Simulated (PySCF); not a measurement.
# C2H4Cl2 (1,1-dichloroethane) at M06-L/cc-pVDZ

Aim: the energy change on altering one bond length of C2H4Cl2 (1,1-dichloroethane) at M06-L/cc-pVDZ, from 2 runs. The job is set up through a Python script.

Program for the calculation: PySCF 2.14.0.

1 further run of the same task is left out (set aside as unsound or not needed).

**Experimental background.**

From NIST CCCBDB, for the gas: dipole moment 2.06 D.

The runs below are set against these values where they give the same quantity.

## 1. The structure to begin with

The species is C2H4Cl2 (8 atoms), meant as a singlet with charge 0. As SMILES, `CC(Cl)Cl`. The shape is that of a PBE0-D4/def2-TZVP optimisation.

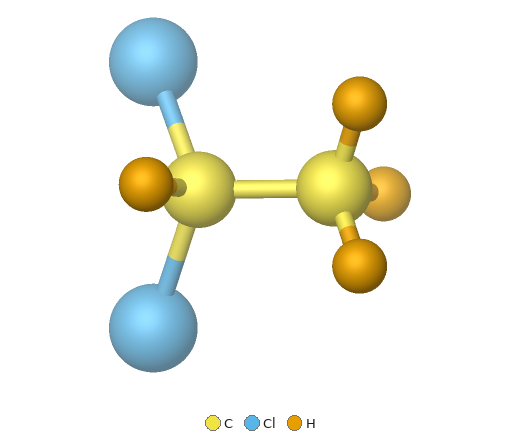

Viewed from a chosen angle; carbon yellow, chlorine blue, hydrogen amber.

## 2. A single-point energy at M06-L/cc-pVDZ

start.xyz reads:

```xyz
8

C      0.213020     0.798120    -0.002120
C     -0.185930    -0.645420     0.131760
Cl     1.107800    -1.715690    -0.450970
Cl    -1.697540    -0.967710    -0.745710
H      0.389570     1.047800    -1.048450
H     -0.583060     1.435840     0.385990
H      1.127130     0.979860     0.565730
H     -0.370980    -0.932790     1.163760
```

calc.py reads:

```python
from pyscf import gto, dft

mol = gto.M(
    atom='start.xyz',
    basis='cc-pvdz',
    max_memory=1860,
    verbose=3,
)

calc0 = dft.RKS(mol)
calc0.xc = 'm06-l'
calc0.conv_tol = 1e-10
calc0.grids.level = 5
calc0.kernel()
if not calc0.converged:
    calc0 = calc0.newton().run(calc0.mo_coeff, calc0.mo_occ)

e_final = calc0.e_tot
print('E = %.10f Eh' % e_final)
```

Started as:

```console
$ OMP_NUM_THREADS=1 python calc.py
```

The log of the run:

```text
converged SCF energy = -999.016105798649
E = -999.0161057986 Eh
```

Wall time 30 s (1 thread of Intel Xeon at 2.70GHz, shared host); peak memory 0.44 GiB.

## 3. The distorted shape at the same level

run.py reads:

```python
from pyscf import gto, dft

molecule = gto.M(
    atom='''
C     -0.115714     1.405189    -0.325953
C     -0.869620    -1.322706    -0.072957
Cl     1.575176    -3.345223    -1.174157
Cl    -3.726149    -1.931746    -1.731135
H      0.217918     1.877016    -2.303230
H     -1.620087     2.610305     0.407468
H      2.129967     1.851667     1.069075
H     -1.219314    -1.865757     1.877241
''',
    verbose=4,
    unit='bohr',
    basis='cc-pvdz',
    max_memory=1860,
)

calc0 = dft.RKS(molecule)
calc0.xc = 'm06-l'
calc0.conv_tol = 1e-10
calc0.grids.level = 5
calc0.kernel()
if not calc0.converged:
    calc0 = calc0.newton().run(calc0.mo_coeff, calc0.mo_occ)

etot = calc0.e_tot
print('Final energy', etot)
```

Started as:

```console
$ OMP_NUM_THREADS=1 python run.py
```

The log of the run:

```text
PySCF version 2.14.0

[INPUT] num. atoms = 8
[INPUT] num. electrons = 50
[INPUT] charge = 0
[INPUT] spin (= nelec alpha-beta = 2S) = 0
[INPUT] symmetry False subgroup None
[INPUT] Mole.unit = bohr
[INPUT] Symbol           X                Y                Z      unit          X                Y                Z       unit  Magmom
[INPUT]  1 C     -0.061233211784   0.743593995835  -0.172486899431 AA   -0.115714000000   1.405189000000  -0.325953000000 Bohr   0.0
[INPUT]  2 C     -0.460183086160  -0.699945871947  -0.038607181777 AA   -0.869620000000  -1.322706000000  -0.072957000000 Bohr   0.0
[INPUT]  3 Cl     0.833547242388  -1.770215777045  -0.621337126442 AA    1.575176000000  -3.345223000000  -1.174157000000 Bohr   0.0
[INPUT]  4 Cl    -1.971793135292  -1.022235960486  -0.916077191026 AA   -3.726149000000  -1.931746000000  -1.731135000000 Bohr   0.0
[INPUT]  5 H      0.115317239449   0.993274091732  -1.218816827507 AA    0.217918000000   1.877016000000  -2.303230000000 Bohr   0.0
[INPUT]  6 H     -0.857313120108   1.381313919551   0.215622779779 AA   -1.620087000000   2.610305000000   0.407468000000 Bohr   0.0
[INPUT]  7 H      1.127129996412   0.979859978613   0.565730126764 AA    2.129967000000   1.851667000000   1.069075000000 Bohr   0.0
[INPUT]  8 H     -0.645233181756  -0.987316085514   0.993393156605 AA   -1.219314000000  -1.865757000000   1.877241000000 Bohr   0.0

nuclear repulsion = 208.578571739599
number of shells = 32
number of NR pGTOs = 162
number of NR cGTOs = 84
basis = cc-pvdz
ecp = {}

******** <class 'pyscf.dft.rks.RKS'> ********
method = RKS
initial guess = minao
damping factor = 0
level_shift factor = 0
DIIS = <class 'pyscf.scf.diis.CDIIS'>
diis_start_cycle = 1
diis_space = 8
diis_damp = 0
SCF conv_tol = 1e-10
SCF conv_tol_grad = None
SCF max_cycles = 50
direct_scf = True
direct_scf_tol = 1e-13
XC library pyscf.dft.libxc version 7.0.0
    S. Lehtola, C. Steigemann, M. J.T. Oliveira, and M. A.L. Marques.,  SoftwareX 7, 1–5 (2018)
XC functionals = m06-l
    Y. Zhao and D. G. Truhlar.,  Theor. Chem. Acc. 120, 215 (2008)
radial grids:
    Treutler-Ahlrichs [JCP 102, 346 (1995); DOI:10.1063/1.469408] (M4) radial grids

becke partition: Becke, JCP 88, 2547 (1988); DOI:10.1063/1.454033
pruning grids: <function nwchem_prune>
grids dens level: 5
symmetrized grids: False
atomic radii adjust function: <function treutler_atomic_radii_adjust>
small_rho_cutoff = 0
Set gradient conv threshold to 1e-05
Initial guess from minao.
tot grids = 266216
init E= -999.130334063796
  HOMO = -0.327119000431949  LUMO = -0.0507160970276788  gap/eV = 7.52131
cycle= 1 E= -998.947883843946  delta_E= 0.182  |g|= 0.335  |ddm|= 2.51
  HOMO = -0.244554678565673  LUMO = -0.0207307185934487  gap/eV = 6.09056
cycle= 2 E= -998.918986497713  delta_E= 0.0289  |g|= 0.472  |ddm|= 0.729
  HOMO = -0.269404621630763  LUMO = -0.0177225211948562  gap/eV = 6.84862
cycle= 3 E= -998.97824810127  delta_E= -0.0593  |g|= 0.0659  |ddm|= 0.438
  HOMO = -0.277697101716269  LUMO = -0.0283445315875364  gap/eV = 6.78523
cycle= 4 E= -998.97916900628  delta_E= -0.000921  |g|= 0.0284  |ddm|= 0.0762
  HOMO = -0.277280151933078  LUMO = -0.026288432462505  gap/eV = 6.82983
cycle= 5 E= -998.979369436304  delta_E= -0.0002  |g|= 0.00952  |ddm|= 0.0301
  HOMO = -0.276457596068507  LUMO = -0.0259278685335804  gap/eV = 6.81726
cycle= 6 E= -998.979394675541  delta_E= -2.52e-05  |g|= 0.00126  |ddm|= 0.0104
  HOMO = -0.276594269748932  LUMO = -0.0259710288317132  gap/eV = 6.81981
cycle= 7 E= -998.979395113391  delta_E= -4.38e-07  |g|= 0.000351  |ddm|= 0.00167
  HOMO = -0.276580721943332  LUMO = -0.0259794495919294  gap/eV = 6.81921
cycle= 8 E= -998.979395147548  delta_E= -3.42e-08  |g|= 9.42e-05  |ddm|= 0.000523
  HOMO = -0.276577396205076  LUMO = -0.0259742829315495  gap/eV = 6.81926
cycle= 9 E= -998.979395150111  delta_E= -2.56e-09  |g|= 3.17e-05  |ddm|= 0.000158
  HOMO = -0.276577333487017  LUMO = -0.0259755262094004  gap/eV = 6.81922
cycle= 10 E= -998.979395150426  delta_E= -3.14e-10  |g|= 6.7e-06  |ddm|= 4.48e-05
  HOMO = -0.276577450863746  LUMO = -0.0259752340525878  gap/eV = 6.81923
cycle= 11 E= -998.979395150443  delta_E= -1.73e-11  |g|= 1.73e-06  |ddm|= 9.08e-06
  HOMO = -0.276577455140445  LUMO = -0.0259753773082156  gap/eV = 6.81923
Extra cycle  E= -998.979395150439  delta_E= 3.41e-12  |g|= 1.63e-06  |ddm|= 3.69e-06
converged SCF energy = -998.979395150439
Final energy -998.9793951504395
```

Wall time 32 s (1 thread of Intel Xeon at 2.70GHz, shared host); peak memory 0.44 GiB.

## 4. Results

Level: M06-L/cc-pVDZ.

| quantity | value |
| --- | --- |
| first shape: total energy | -999.01611 Eh |
| first shape: dipole moment | 2.20 D |
| first shape: HOMO energy | -7.49 eV |
| first shape: LUMO energy | -0.63 eV |
| first shape: HOMO–LUMO gap | 6.86 eV |
| distorted shape: total energy | -998.97940 Eh |
| distorted shape: dipole moment | 2.02 D |
| distorted shape: HOMO energy | -7.53 eV |
| distorted shape: LUMO energy | -0.71 eV |
| distorted shape: HOMO–LUMO gap | 6.82 eV |
| energy change with the C1–H7 bond stretched from 1.091 to 1.419 Å | 0.999 eV |

With the C1–H7 bond stretched from 1.091 to 1.419 Å the energy rises by 1.00 eV (96.4 kJ/mol). The first shape isn't relaxed at this level, so the change isn't measured from a minimum. The measured dipole moment is 2.06 D (NIST CCCBDB); the computed value is 0.14 D (7 %) too high.
